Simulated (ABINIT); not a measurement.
# RbBr (Fm-3m): G0W0 in ABINIT against the bands in the screening, part 2 of 2

Aim: move the bands in the screening of a G0W0 run on RbBr (Fm-3m) over a wide range.

ABINIT 10.8.3; PBE and many-body steps on it, plane waves. Known limits of the many-body steps: not at the basis limit; no spin-orbit coupling.

So far. Step 2 (Screening, 4×4×4 mesh, 16 bands, screening to 106.1 eV): Local fields lower ε∞ by 11 %. Step 3 (16 bands): The gap on the mesh goes from 4.36 eV to 6.88 eV, a correction of +2.52 eV.

The database entry behind the starting cell differs from later determinations by our own check (about 0.5 % short), so it need not match the best structure at ambient conditions.

### Step 5. 41 bands

This step: G0W0 on PBE, plane waves, norm-conserving pseudopotentials.

Input file run.abi:

```
acell 3*1.0 Angstrom
rprim 
  0.000000000000 3.427000000000 3.427000000000
  3.427000000000 0.000000000000 3.427000000000
  3.427000000000 3.427000000000 -0.000000000000
ntypat 2
znucl 37 35
natom 2
typat 1 2
xred 
  0.000000000000 0.000000000000 0.000000000000
  0.500000000000 0.500000000000 0.500000000000
pp_dirpath "pseudos"
pseudos "Rb.upf, Br.upf"
ecut 19
ngkpt 4 4 4
nshiftk 1
shiftk 0 0 0
kptopt 1
chksymbreak 0
istwfk *1
occopt 1
irdwfk 1
optdriver 4
nband 41
gwcalctyp 0
ecutsigx 19
symsigma 1
nkptgw 1
kptgw 
  0.0000000000 0.0000000000 0.0000000000
bdgw 
  6 12
ecuteps 3.9
irdscr 1
ppmodel 1
indata_prefix "in"
outdata_prefix "out"
tmpdata_prefix "tmp"
```

The run is started by

```sh
OMP_NUM_THREADS=1 mpirun -n 4 abinit run.abi > log
```

The log of the run:

```text
.Version 10.8.3 of ABINIT. v10.8.2 released Aug 2026.

 Symmetries : space group Fm -3 m (#225); Bravais cF (face-center cubic)
[... echo of the input left out ...]
== DATASET  1 ==================================================================
-   mpi_nproc: 4, omp_nthreads: 1 (-1 if OMP is not activated)

--- !DatasetInfo
iteration_state: {dtset: 1, }
dimensions: {natom: 2, nkpt: 8, mband: 41, nsppol: 1, nspinor: 1, nspden: 1, mpw: 2180, }
cutoff_energies: {ecut:  19.0, pawecutdg:  -1.0, }
electrons: {nelect:   1.60000000E+01, charge:   0.00000000E+00, occopt:   1.00000000E+00, tsmear:   1.00000000E-02, }

 SIGMA: Calculation of the GW corrections

 Based on a program developped by R.W. Godby, V. Olevano, G. Onida, and L. Reining.
 Incorporated in ABINIT by V. Olevano, G.-M. Rignanese, and M. Torrent.
.Using double precision arithmetic ; gwpc =  8

[... cell and pseudopotentials left out ...]
--------------------------------------------------------------------------------

 ==== K-mesh for the wavefunctions ====
 Number of points in the irreducible wedge :     8
[... list of points left out ...]
 Together with 48 symmetry operations and time-reversal symmetry
 yields    64 points in the full Brillouin Zone.

 ==== Q-mesh for screening function ====
 Number of points in the irreducible wedge :     8
[... list of points left out ...]
 Together with 48 symmetry operations and time-reversal symmetry
 yields    64 points in the full Brillouin Zone.

 vcoul_init : cutoff-mode = AUXILIARY_FUNCTION
 q-points for optical limit:   1
     1)      0.000010    0.000020    0.000030
 setmesh: FFT mesh size selected  =    36x   36x   36
          total number of points  =        46656

 Number of electrons calculated from density =   16.0000; Expected =   16.0000
[...]
number of q-points in BZ                           64
 number of frequencies for dSigma/dE                 9
 frequency step for dSigma/dE [eV]                0.25
 number of omega for Sigma on real axis              0
 max omega for Sigma on real axis  [eV]           0.00
 zcut for avoiding poles [eV]                     0.10

 EPSILON^-1 parameters (SCR file):
 dimension of the eps^-1 matrix on file            181
 dimension of the eps^-1 matrix used               181
 number of plane-waves for wavefunctions          2109
 number of bands                                    41
 number of q-points in IBZ                           8
 number of frequencies                               2
 number of real frequencies                          1
 number of imag frequencies                          1

 matrix elements of self-energy operator (all in [eV])

 Perturbative Calculation

--- !SelfEnergy_ee
iteration_state: {dtset: 1, }
kpoint     : [   0.000,    0.000,    0.000, ]
spin       : 1
KS_gap     :    4.364
QP_gap     :    6.492
Delta_QP_KS:    2.128
data: !SigmaeeData |
     Band     E0 <VxcDFT>   SigX SigC(E0)      Z dSigC/dE  Sig(E)    E-E0       E
        6  -1.042 -12.668 -16.491   2.257   0.820  -0.220 -13.952  -1.284  -2.325
        7  -1.042 -12.668 -16.491   2.257   0.820  -0.220 -13.952  -1.284  -2.325
        8  -1.042 -12.668 -16.491   2.257   0.820  -0.220 -13.952  -1.284  -2.325
        9   3.322  -6.375  -2.894  -2.512   0.872  -0.147  -5.530   0.845   4.167
       10   6.243  -7.381  -3.248  -2.456   0.868  -0.152  -5.925   1.455   7.699
       11   6.243  -7.381  -3.248  -2.456   0.868  -0.152  -5.925   1.455   7.699
       12   6.243  -7.381  -3.248  -2.456   0.868  -0.152  -5.925   1.455   7.699

== END DATASET(S) ==============================================================
================================================================================

 -outvars: echo values of variables after computation  --------
           etotal      0.0000000000E+00
            nband          41
             nkpt           8
          spgroup         225
 [... the other variables as echoed above ...]

 Calculation completed.
```

The job ended after 5.3 s (4 MPI ranks of Arm Neoverse N1, shared host; peak memory 0.34 GiB; 21 s of CPU time).

This step gave:

| Property | Result |
| --- | --- |
| G0W0 gap on the points computed | 6.492 eV |
| starting gap on the mesh | 4.364 eV |
| k of the valence top | 0, 0, 0 |
| k of the conduction bottom | 0, 0, 0 |
| Z at the valence top | 0.82 |
| Z at the conduction bottom | 0.872 |
| least direct G0W0 gap on the computed points | 6.492 eV |

Against the run before, the gap moves by −0.391 eV.

### Step 6. Screening, 4×4×4 mesh, 84 bands, screening to 106.1 eV

This step: RPA screening on PBE, plane waves, norm-conserving pseudopotentials.

run.abi, as its differences from that of step 5:

```diff
@@ -23,15 +23,8 @@
 irdwfk 1
-optdriver 4
-nband 41
-gwcalctyp 0
-ecutsigx 19
-symsigma 1
-nkptgw 1
-kptgw 
-  0.0000000000 0.0000000000 0.0000000000
-bdgw 
-  6 12
+optdriver 3
+nband 84
 ecuteps 3.9
-irdscr 1
-ppmodel 1
+inclvkb 2
+awtr 1
+symchi 1
 indata_prefix "in"
```

The log of the run:

```text
.Version 10.8.3 of ABINIT. v10.8.2 released Aug 2026.

 Symmetries : space group Fm -3 m (#225); Bravais cF (face-center cubic)
[... echo of the input left out ...]
== DATASET  1 ==================================================================
-   mpi_nproc: 4, omp_nthreads: 1 (-1 if OMP is not activated)

--- !DatasetInfo
iteration_state: {dtset: 1, }
dimensions: {natom: 2, nkpt: 8, mband: 84, nsppol: 1, nspinor: 1, nspden: 1, mpw: 2180, }
cutoff_energies: {ecut:  19.0, pawecutdg:  -1.0, }
[...]
--------------------------------------------------------------------------------
[... chi0 elements left out ...]
 For q-point:  0.000010 0.000020 0.000030
  dielectric constant =   2.3662
  dielectric constant without local fields =   2.8427

  Average fulfillment of the sum rule on Im[epsilon] for q-point    1 :     78.28  [%]
[... wings left out ...]
  q-point number  2        q = ( 0.250000, 0.000000, 0.000000) [r.l.u.]
--------------------------------------------------------------------------------
[... chi0 elements left out ...]
  Average fulfillment of the sum rule on Im[epsilon] for q-point    2 :     90.19  [%]

 [... 6 further q-points ...]
```

Run time: 25 s. Hardware: 4 MPI ranks; peak memory 0.54 GiB; 99 s of CPU time.

This step gave:

```yaml
eps_infinity_with_local_fields_on_this_mesh_along_the_program_s_q_direction: 2.366
the_same_without_local_fields: 2.843
plasma_frequency: 16.56 eV
plane_waves_in_the_screening_matrix: 181
```

### Step 7. 84 bands

This step: G0W0 on PBE, plane waves, norm-conserving pseudopotentials.

run.abi, as its differences from that of step 6:

```diff
@@ -23,8 +23,15 @@
 irdwfk 1
-optdriver 3
-nband 84
+optdriver 4
+nband 41
+gwcalctyp 0
+ecutsigx 19
+symsigma 1
+nkptgw 1
+kptgw 
+  0.0000000000 0.0000000000 0.0000000000
+bdgw 
+  6 12
 ecuteps 3.9
-inclvkb 2
-awtr 1
-symchi 1
+irdscr 1
+ppmodel 1
 indata_prefix "in"
```

The log of the run:

```text
.Version 10.8.3 of ABINIT. v10.8.2 released Aug 2026.

 Symmetries : space group Fm -3 m (#225); Bravais cF (face-center cubic)
[... echo of the input left out ...]
== DATASET  1 ==================================================================
-   mpi_nproc: 4, omp_nthreads: 1 (-1 if OMP is not activated)

--- !DatasetInfo
iteration_state: {dtset: 1, }
dimensions: {natom: 2, nkpt: 8, mband: 41, nsppol: 1, nspinor: 1, nspden: 1, mpw: 2180, }
cutoff_energies: {ecut:  19.0, pawecutdg:  -1.0, }
[...]
10   6.243  -7.381  -3.248  -2.520   0.867  -0.153  -5.982   1.398   7.642
       11   6.243  -7.381  -3.248  -2.520   0.867  -0.153  -5.982   1.398   7.642
       12   6.243  -7.381  -3.248  -2.520   0.867  -0.153  -5.982   1.398   7.642

== END DATASET(S) ==============================================================
================================================================================

 -outvars: echo values of variables after computation  --------
           etotal      0.0000000000E+00
            nband          41
             nkpt           8
          spgroup         225
 [... the other variables as echoed above ...]

 Calculation completed.
```

It took 5.4 s on 4 MPI ranks; peak memory 0.29 GiB.

This step gave:

```
G0W0 gap on the points computed              : 6.458 eV
starting gap on the mesh                     : 4.364 eV
k of the valence top                         : 0, 0, 0
k of the conduction bottom                   : 0, 0, 0
least direct G0W0 gap on the computed points : 6.458 eV
```

Against the run before, the gap moves by −0.034 eV.

### Step 8. Side by side

Times are wall times on 4 MPI ranks of Arm Neoverse N1, shared host, good to a factor of about two. A run's time includes the screening step that it read.

| run | mesh | bands | screening cutoff (eV) | DFT gap (eV) | gap on the mesh (eV) | direct (eV) | ε∞ used | time |
| --- | --- | --- | --- | --- | --- | --- | --- | --- |
| 16 bands | 4×4×4 | 41 | 106.1 | 4.364 | 6.883 | 6.883 | 2.31 | 11 s |
| 41 bands | 4×4×4 | 41 | 106.1 | 4.364 | 6.492 | 6.492 | 2.36 | 17 s |
| 84 bands | 4×4×4 | 41 | 106.1 | 4.364 | 6.458 | 6.458 | 2.37 | 30 s |

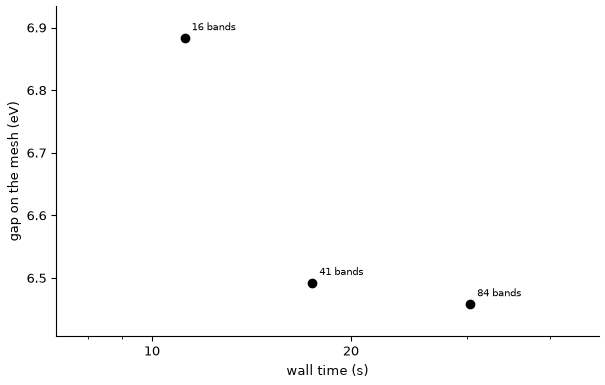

Result against wall time.

### Step 9. Results

```yaml
16_bands: 6.883 eV
41_bands: 6.492 eV
84_bands: 6.458 eV
known_limits: not at the basis limit; no spin-orbit coupling
```

The setting moved: bands in the screening. From 16 bands to 84 bands the gap moves by −0.42 eV, for 2.7 times the time. The last step still moves it by −0.034 eV. Bands and screening cutoff are coupled, so a series along one setting does not show full convergence. Bands and cutoff are finite, so the gap is not at the basis limit. The miss can reach some tenths of an eV and take either sign; the mesh is an error of its own. In the G0W0 runs levels were corrected at 1 k point alone, so a gap called «on the mesh» is the least over those, and an edge elsewhere would be missed. The many-body steps are scalar-relativistic: spin-orbit coupling is not in them.

[Paths, hosts, dates, memory and timing lines, banners, echoed tables and standing remarks are left out of the program output.]

[Logs are printed without paths, hosts, clocks, repeated set-up lines and the standing remarks that a program may print on its own settings, such as how far it seeks lower states.]

[Runs of the session that timed out or met a known fault of the program may be left out.]

[Hosts, paths, dates, database ids (printed as entryN), source tags and the programs' standing remarks are cut or masked in the printed files.]

[G0W0 gaps are taken among the corrected bands and points alone; a level outside them can change the order at an edge.]

[Where the unnamed code stands beside ABINIT at settings called matched, ABINIT's density can come from a denser mesh and the files from another edition; pairs whose starting gaps differed by over 0.03 eV were left out, so agreement reads better than it is.]
